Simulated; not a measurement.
# PtSe₂: density of states, PBE and r²SCAN

Sudovikovite (PtSe₂) (space group P3̄m1, No. 164); a = 3.724 Å and c = 5.062 Å. The same cell was run with PBE and r²SCAN. Each set counts from its own Fermi level. Curves are smoothed (Gaussian, σ = 0.1 eV).

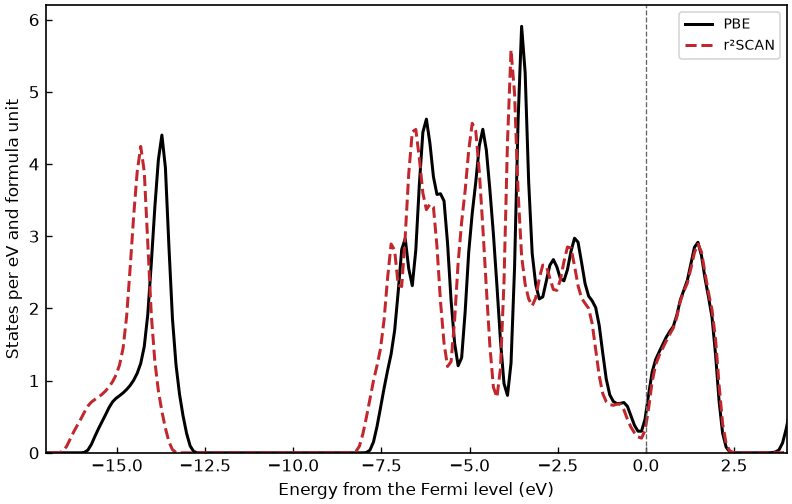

Means are taken over the group of filled bands that holds most of a shell.

| level | states at the Fermi level (per eV and formula unit) | mean energy of filled Se 4s (eV) | mean energy of filled Pt 5d (eV) | mean energy of filled Se 4p (eV) |
| --- | --- | --- | --- | --- |
| PBE | 0.39 | −13.98 | −4.42 | −4.02 |
| r²SCAN | 0.22 | −14.58 | −4.73 | −4.24 |

Counted from the Fermi level, the filled Se 4s states lie at −13.98 eV on average with PBE and at −14.58 eV with r²SCAN.

The run has no spin–orbit coupling, which matters for Pt.

Unless a measurement is named, the values are calculated.

Run times and hardware (SCF, bands and DOS, PtSe2, 3 atoms, k-mesh 12×12×6, dense mesh 18×18×10), all on 2 threads of Arm Neoverse V2, shared host:

| level | cutoff | wall time |
| --- | --- | --- |
| PBE | 420 eV | 20 s |
| r2SCAN | 500 eV | 38 s |
